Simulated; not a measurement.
## P (Cmce, 4 atoms in the cell): pressure against volume, fitted and tested on a withheld row

System: P (Cmce, 4 atoms in the cell), 4 P in the cell. From the study “P (Cmce, 4 atoms in the cell): zone-centre modes under pressure”.

Method: DFT PBEsol+D3(BJ), scalar-relativistic, plane waves, PAW; PAW set soft_1. Settings shared by all rows: cutoff 420 eV. The PAW files were made for PBE; the program adapts parts of them to the functional of the run, but their partial waves stay those of PBE, an approximation that was not tested in this session. Only the zone centre was solved, so an instability at another wavevector cannot show here.

Each row is one cell with its response, relaxed at fixed volume as far as symmetry leaves anything free; energies are extrapolated to zero smearing, and E0 is that at rest; shape and atoms are relaxed in each cell where symmetry leaves them free; all runs use 12×12×12 k points and Methfessel-Paxton smearing of 0.2 eV.

The table, with one value held back:

```csv
volume (Å³/atom),pressure (GPa)
14.261,6.041
14.578,4.467
14.895,3.138
15.212,1.949
15.529,0.904
15.687,0.427
15.846,?
16.163,-0.752
16.48,-1.313
16.796,-1.660
```

Q: Fit the rows given and predict the pressure at volume = 15.846 Å³/atom.

**Law.** The bulk modulus is B = −dP/d ln V, and it changes with volume, so the pressure is fitted as a parabola in u = ln(V/15.687). In symbols, P = c0 + c1 u + c2 u², with pressure in GPa.

**Fit.** Least squares on 9 rows gives c0 = 0.43514, c1 = -42.934 and c2 = 168.038.

```csv
volume (Å³/atom),u,computed,fit,computed − fit
14.261,-0.095304,6.041,6.0532,-0.0122
14.578,-0.073319,4.467,4.4863,-0.0193
14.895,-0.051807,3.138,3.1104,0.0276
15.212,-0.030748,1.949,1.9141,0.0349
15.529,-0.010123,0.904,0.8870,0.0170
15.687,0,0.427,0.4351,-0.0081
16.163,0.029892,-0.752,-0.6981,-0.0539
16.48,0.049315,-1.313,-1.2735,-0.0395
16.796,0.068308,-1.660,-1.7135,0.0535
```

At V = 15.687, where u = 0, the slope gives B = −dP/d ln V = 42.9 GPa. The fit crosses zero pressure at u = 0.0106, V = 15.85 Å³/atom.

**Prediction.** At volume = 15.846 Å³/atom, u = 0.010085, so the law predicts 0.0193 GPa. The computed value is 0.002 GPa, 0.0173 below the prediction. The row lies between fitted rows, so this is an interpolation. The miss is smaller than the rms residual of the fit, 0.0336.

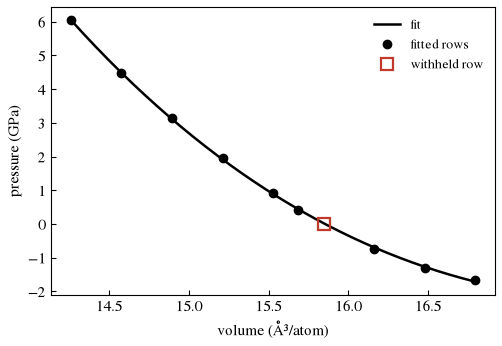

The rows, the fitted law and the withheld row.

Wall times in the study that this comes from, which may hold more runs than are used here (PBEsol+D3(BJ), P, 4 atoms, cutoff 420 eV), all on 4 threads of Intel Xeon Platinum 8488C (Sapphire Rapids), shared host:

| run | k-mesh | runs | wall time |
| --- | --- | --- | --- |
| cell relaxation | 12×12×8 | 1 | 24 s |
| cell relaxation | 12×12×10 | 1 | 15 s |
| cell relaxation | 12×12×12 | 10 | 13 to 24 s each |
| DFPT phonons | 12×12×12 | 10 | 25 to 30 s each |

[Logs are printed without paths, hosts, clocks, repeated set-up lines and the standing remarks that a program may print on its own settings, such as how far it seeks lower states.]

[Hosts, paths, dates, database ids (printed as entryN), source tags and the programs' standing remarks are cut or masked in the printed files.]
